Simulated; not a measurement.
**CH9NSi2: a spread of methods and bases**

How do the results and run time of CH9NSi2 respond when the settings are drawn wide?

Program: an electronic-structure code, Gaussian basis. Level of theory: the settings change from run to run. These are calculated values, not measurements.

## 1. The relaxed structure

An earlier PBE0-D4 in a triple-zeta def2 set relaxation fixed the geometry.

SMILES `NC([SiH3])[SiH3]`, 13 atoms, charge 0, spin multiplicity 1.

Atoms are counted from 1 here; the program's logs count them from 0.

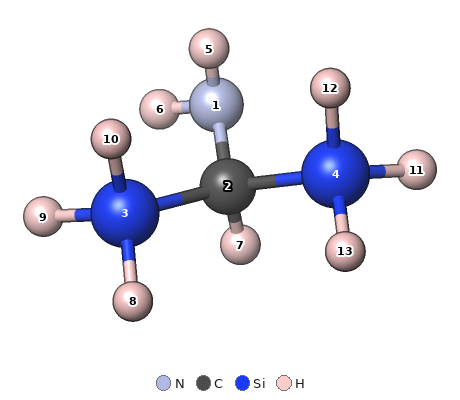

The geometry (nitrogen light blue, carbon dark grey, silicon blue, hydrogen pink); atoms are numbered from 1 in the order of the file.

## 2. RPBE/def2-mTZVP

Options: atoms shaken by 0.08 Å, a point charge of 2.00 e beside it, D3(BJ) dispersion, high accuracy.

File in.yaml:

```yaml
crystal:
  periodic: [false, false, false]
  atoms:
    - {symbol: N, position_ang: [0.371643, 1.448485, -0.794546]}
    - {symbol: C, position_ang: [-0.434693, 0.441097, -0.252571]}
    - {symbol: Si, position_ang: [0.295514, -0.038611, 1.734603]}
    - {symbol: Si, position_ang: [-0.496756, -1.124379, -1.148625]}
    - {symbol: H, position_ang: [1.475926, 1.036834, -0.869365]}
    - {symbol: H, position_ang: [0.484562, 2.187959, -0.287184]}
    - {symbol: H, position_ang: [-1.357641, 0.658059, -0.059292]}
    - {symbol: H, position_ang: [-0.704277, -0.871242, 2.399142]}
    - {symbol: H, position_ang: [0.134939, 1.296665, 2.369895]}
    - {symbol: H, position_ang: [1.608536, -0.466236, 1.619416]}
    - {symbol: H, position_ang: [-1.049760, -0.946397, -2.534761]}
    - {symbol: H, position_ang: [1.109101, -1.652723, -1.609145]}
    - {symbol: H, position_ang: [-1.089517, -2.338525, -0.671549]}
basis:
  gaussian: {orbitals: def2-mTZVP, point_charges: [{charge: 2.00, position_ang: [4.139, -0.938, -0.417]}]}
hamiltonian: {xc: {name: RPBE}, dispersion: d3bj}
accuracy: high
output: {forces: true}
```

Started as:

```console
$ dft run in.yaml --threads 4 --pin off --events-out ev --progress --plain --max-ram 10444MiB
```

What it wrote, cut to the lines that bear on the results:

```text
Functional definition: RPBE
  name "RPBE"
  cite "Hammer, Hansen & Nørskov, Phys. Rev. B 59, 7413 (1999) doi:10.1103/PhysRevB.59.7413"
  cite "Perdew, Burke & Ernzerhof, Phys. Rev. Lett. 77, 3865 (1996) doi:10.1103/PhysRevLett.77.3865"
[...]
2336 factors; integrals over basis functions are off by at most 3.9e-9 eV
[...]
mean field -18426.01209031 eV, -677.1434547194 hartree, gradient 2.5e-8 eV, S^2 0.000000; 0 other end points of the search recorded, 0 dependent functions left out
[...]
reference -18426.01209513 eV, -677.1434548965 hartree; 25, 25 occupied and 84, 84 virtual orbitals, 2336 factors
Total energy: -18427.59971639 eV, -677.2017989018 hartree
Atom 0 at     0.371643     1.448485    -0.794546 Å, force     3.583066    -5.984580    -5.519171 eV/Å
Atom 1 at    -0.434693     0.441097    -0.252571 Å, force     6.177311    -2.881677     2.630627 eV/Å
Atom 2 at     0.295514    -0.038611     1.734603 Å, force    -4.430396     2.010561    -1.608516 eV/Å
Atom 3 at    -0.496756    -1.124379    -1.148625 Å, force     1.447893    -0.827720    -3.141840 eV/Å
Atom 4 at     1.475926     1.036834    -0.869365 Å, force    -3.221107     1.124343    -0.012417 eV/Å
Atom 5 at     0.484562     2.187959    -0.287184 Å, force     0.441789     6.132106     4.316377 eV/Å
Atom 6 at    -1.357641     0.658059    -0.059292 Å, force    -5.838221     2.062370     1.219884 eV/Å
Atom 7 at    -0.704277    -0.871242     2.399142 Å, force     0.100120    -0.838262     0.442774 eV/Å
Atom 8 at     0.134939     1.296665     2.369895 Å, force     0.568090     0.152361     0.121499 eV/Å
Atom 9 at     1.608536    -0.466236     1.619416 Å, force     2.859573    -0.983605    -0.478128 eV/Å
Atom 10 at    -1.049760    -0.946397    -2.534761 Å, force     0.098873     0.043251     0.072473 eV/Å
Atom 11 at     1.109101    -1.652723    -1.609145 Å, force    -0.583121     0.827446     1.031710 eV/Å
Atom 12 at    -1.089517    -2.338525    -0.671549 Å, force    -0.405470    -0.731210     1.025947 eV/Å
Dipole moment:    -1.033300     0.364742     0.578572 e Å
```

Run time: 2.2 s. Hardware: 4 threads of Intel Xeon 6975P-C, shared host.

Largest force 8.895 eV/Å, dipole 5.95 D.

## 3. PBE0/def2-mTZVP

Options: atoms shaken by 0.15 Å, a point charge of 0.50 e beside it, relativity set to none, the search for lower states set to light.

File in.yaml:

```yaml
crystal:
  periodic: [false, false, false]
  atoms:
    - {symbol: N, position_ang: [0.369207, 1.506058, -0.710360]}
    - {symbol: C, position_ang: [-0.478821, 0.291723, 0.110024]}
    - {symbol: Si, position_ang: [0.044698, -0.003687, 1.339133]}
    - {symbol: Si, position_ang: [-0.372411, -1.182953, -1.451934]}
    - {symbol: H, position_ang: [1.412700, 1.039523, -0.879696]}
    - {symbol: H, position_ang: [0.326330, 2.306850, -0.522735]}
    - {symbol: H, position_ang: [-1.374643, 0.764541, -0.127283]}
    - {symbol: H, position_ang: [-0.909840, -0.803091, 2.342215]}
    - {symbol: H, position_ang: [0.294274, 1.396793, 2.513198]}
    - {symbol: H, position_ang: [1.609975, -0.566169, 1.548393]}
    - {symbol: H, position_ang: [-1.182448, -0.716843, -2.598689]}
    - {symbol: H, position_ang: [1.066113, -1.728691, -1.513569]}
    - {symbol: H, position_ang: [-1.082081, -2.420887, -0.337594]}
basis:
  gaussian: {orbitals: def2-mTZVP, point_charges: [{charge: 0.50, position_ang: [6.471, 0.708, -0.210]}]}
hamiltonian: {xc: {name: PBE0}, pseudopotentials: {relativity: none}}
scf: {lower_state_search: light}
output: {forces: true}
```

The command is unchanged.

What it wrote, cut to the lines that bear on the results:

```text
Functional definition: PBE0
  name "PBE0"
  cite "Adamo & Barone, J. Chem. Phys. 110, 6158 (1999) doi:10.1063/1.478522"
  cite "Perdew, Burke & Ernzerhof, Phys. Rev. Lett. 77, 3865 (1996) doi:10.1103/PhysRevLett.77.3865"
  parent pbe
[...]
1022 factors; integrals over basis functions are off by at most 1.1e-3 eV
[...]
mean field -18408.80070320 eV, -676.5109479094 hartree, gradient 3.2e-5 eV, S^2 0.000000; 0 other end points of the search recorded, 0 dependent functions left out
[...]
reference -18408.80073909 eV, -676.5109492283 hartree; 25, 25 occupied and 84, 84 virtual orbitals, 1022 factors
Total energy: -18408.80073909 eV, -676.5109492283 hartree
Atom 0 at     0.369207     1.506058    -0.710360 Å, force     4.084835   -20.615051    -4.723480 eV/Å
Atom 1 at    -0.478821     0.291723     0.110024 Å, force    -8.589312     8.259120   -31.594249 eV/Å
[...]
Atom 3 at    -0.372411    -1.182953    -1.451934 Å, force    -0.882724    -1.146580     4.821099 eV/Å
Atom 4 at     1.412700     1.039523    -0.879696 Å, force    -3.570534     2.555993     0.815754 eV/Å
Atom 5 at     0.326330     2.306850    -0.522735 Å, force    -0.746754    15.409747     4.833692 eV/Å
Atom 6 at    -1.374643     0.764541    -0.127283 Å, force    -2.257363    -0.120290     0.195841 eV/Å
Atom 7 at    -0.909840    -0.803091     2.342215 Å, force     0.906923     0.286730    -1.145485 eV/Å
Atom 8 at     0.294274     1.396793     2.513198 Å, force    -0.439966    -1.758207    -1.881163 eV/Å
Atom 9 at     1.609975    -0.566169     1.548393 Å, force    -1.979177     0.371320    -0.733833 eV/Å
Atom 10 at    -1.182448    -0.716843    -2.598689 Å, force     0.254022    -0.176460    -0.094216 eV/Å
Atom 11 at     1.066113    -1.728691    -1.513569 Å, force    -0.780815     0.750198    -0.450747 eV/Å
Atom 12 at    -1.082081    -2.420887    -0.337594 Å, force     0.836119     1.693844    -2.298330 eV/Å
Dipole moment:    -0.183819    -0.045201    -0.831282 e Å
```

Run time: 0.9 s. Hardware: 4 threads of Intel Xeon 6975P-C, shared host.

Largest force 35.248 eV/Å, dipole 4.10 D.

## 4. BLYP/cc-pVTZ-DK

This run has D4 dispersion, high accuracy.

File in.yaml:

```yaml
crystal:
  periodic: [false, false, false]
  atoms:
    - {symbol: N, position_ang: [0.428071, 1.407129, -0.816894]}
    - {symbol: C, position_ang: [-0.383609, 0.379770, -0.142421]}
    - {symbol: Si, position_ang: [0.157964, 0.056945, 1.637381]}
    - {symbol: Si, position_ang: [-0.402938, -1.167991, -1.214652]}
    - {symbol: H, position_ang: [1.388315, 1.098697, -0.915049]}
    - {symbol: H, position_ang: [0.449372, 2.268037, -0.281987]}
    - {symbol: H, position_ang: [-1.426423, 0.722766, -0.121365]}
    - {symbol: H, position_ang: [-0.753356, -0.868852, 2.365188]}
    - {symbol: H, position_ang: [0.208796, 1.357766, 2.363813]}
    - {symbol: H, position_ang: [1.531046, -0.520438, 1.632427]}
    - {symbol: H, position_ang: [-1.065802, -0.907779, -2.518292]}
    - {symbol: H, position_ang: [1.002209, -1.593110, -1.465805]}
    - {symbol: H, position_ang: [-1.113348, -2.267642, -0.507444]}
basis:
  gaussian: {orbitals: cc-pVTZ-DK}
hamiltonian: {xc: {name: BLYP}, dispersion: d4}
accuracy: high
```

Same command.

What it wrote:

```text
Functional definition: BLYP
  name "BLYP"
  cite "Becke, Phys. Rev. A 38, 3098 (1988) doi:10.1103/PhysRevA.38.3098"
  cite "Lee, Yang & Parr, Phys. Rev. B 37, 785 (1988) doi:10.1103/PhysRevB.37.785"
  parameter beta = 0.0042
  parameter a = 0.04918
  parameter b = 0.132
  parameter c = 0.2533
  parameter d = 0.349
  exchange = b88_x(beta = beta)
  correlation = lyp_c(a = a, b = b, c = c, d = d)
4623 factors; integrals over basis functions are off by at most 4.4e-9 eV
mean field evaluation 1: about -18450.6065 eV, gradient 7.4e1 eV
mean field evaluation 2: about -18392.8463 eV, gradient 1.6e2 eV
mean field evaluation 4: about -18462.2512 eV, gradient 1.3e1 eV
mean field evaluation 8: about -18462.6528 eV, gradient 8.4e-1 eV
mean field evaluation 16: about -18462.6547 eV, gradient 1.8e-4 eV
mean field -18462.65473542 eV, -678.4900470897 hartree, gradient 6.8e-8 eV, S^2 0.000000; 0 other end points of the search recorded, 0 dependent functions left out
reference -18462.65480462 eV, -678.4900496329 hartree; 25, 25 occupied and 229, 229 virtual orbitals, 4623 factors
Total energy: -18463.29171732 eV, -678.5134557429 hartree
Relativity: scalar
```

Wall time 7.5 s (4 threads of Intel Xeon 6975P-C, shared host); peak memory 1.8 GiB.

## 5. wB97M-V/def2-SVPD

Set apart from the defaults: coordinates scaled by 1.12.

File in.yaml:

```yaml
crystal:
  periodic: [false, false, false]
  atoms:
    - {symbol: N, position_ang: [0.479440, 1.575985, -0.914921]}
    - {symbol: C, position_ang: [-0.429642, 0.425343, -0.159511]}
    - {symbol: Si, position_ang: [0.176920, 0.063778, 1.833866]}
    - {symbol: Si, position_ang: [-0.451290, -1.308150, -1.360410]}
    - {symbol: H, position_ang: [1.554913, 1.230541, -1.024855]}
    - {symbol: H, position_ang: [0.503297, 2.540201, -0.315825]}
    - {symbol: H, position_ang: [-1.597594, 0.809498, -0.135928]}
    - {symbol: H, position_ang: [-0.843759, -0.973114, 2.649011]}
    - {symbol: H, position_ang: [0.233852, 1.520698, 2.647471]}
    - {symbol: H, position_ang: [1.714771, -0.582891, 1.828318]}
    - {symbol: H, position_ang: [-1.193698, -1.016712, -2.820487]}
    - {symbol: H, position_ang: [1.122474, -1.784283, -1.641701]}
    - {symbol: H, position_ang: [-1.246950, -2.539759, -0.568337]}
basis:
  gaussian: {orbitals: def2-SVPD}
hamiltonian: {xc: {name: wB97M-V}}
output: {forces: true}
```

Same command.

What it wrote, cut to the lines that bear on the results:

```text
Functional definition: wB97M-V
  name "wB97M-V"
  cite "Mardirossian & Head-Gordon, J. Chem. Phys. 144, 214110 (2016) doi:10.1063/1.4952647"
  cite "Becke, J. Chem. Phys. 107, 8554 (1997) doi:10.1063/1.475007"
  cite "Vydrov & Van Voorhis, J. Chem. Phys. 133, 244103 (2010) doi:10.1063/1.3521275"
  # Of w^i u^j: cxij and so on, Table III.
[...]
  gx(w, u) = 1 - cx + cx01*u + cx10*w
  gss(w, u) = css00 + css04*u^4 + css10*w + css20*w^2 + css43*w^4*u^3
  gos(w, u) = cos00 + cos10*w + (cos20 + cos21*u)*w^2 + (cos60 + cos61*u)*w^6
[...]
      + integral(e_c_pw_mod_opposite_spin*gos(b97_w_opposite, b97_u_opposite)) + vv10(b, c)
1394 factors; their error is unknown
653 factors; integrals over basis functions are off by at most 2.7e-6 eV
[...]
Atom 3 at    -0.451290    -1.308150    -1.360410 Å, force     0.252065     0.261482     0.103820 eV/Å
Atom 4 at     1.554913     1.230541    -1.024855 Å, force    -3.415214     0.990617     0.673915 eV/Å
Atom 5 at     0.503297     2.540201    -0.315825 Å, force    -0.023965    -3.233508    -1.641678 eV/Å
Atom 6 at    -1.597594     0.809498    -0.135928 Å, force     2.946867    -0.732364    -0.109950 eV/Å
Atom 7 at    -0.843759    -0.973114     2.649011 Å, force     1.373719     1.421018    -1.173127 eV/Å
Atom 8 at     0.233852     1.520698     2.647471 Å, force    -0.096226    -1.989467    -1.132003 eV/Å
Atom 9 at     1.714771    -0.582891     1.828318 Å, force    -2.118697     0.875903    -0.012097 eV/Å
Atom 10 at    -1.193698    -1.016712    -2.820487 Å, force     1.018668    -0.377419     2.060705 eV/Å
Atom 11 at     1.122474    -1.784283    -1.641701 Å, force    -2.166118     0.660568     0.399238 eV/Å
Atom 12 at    -1.246950    -2.539759    -0.568337 Å, force     1.084678     1.741202    -1.051601 eV/Å
Dipole moment:     0.032429     0.059162     0.144364 e Å
```

It took 3.5 s on 4 threads of Intel Xeon 6975P-C, shared host; peak memory 0.61 GiB.

Largest force 3.626 eV/Å, dipole 0.77 D.

[end of part 1 of 2]
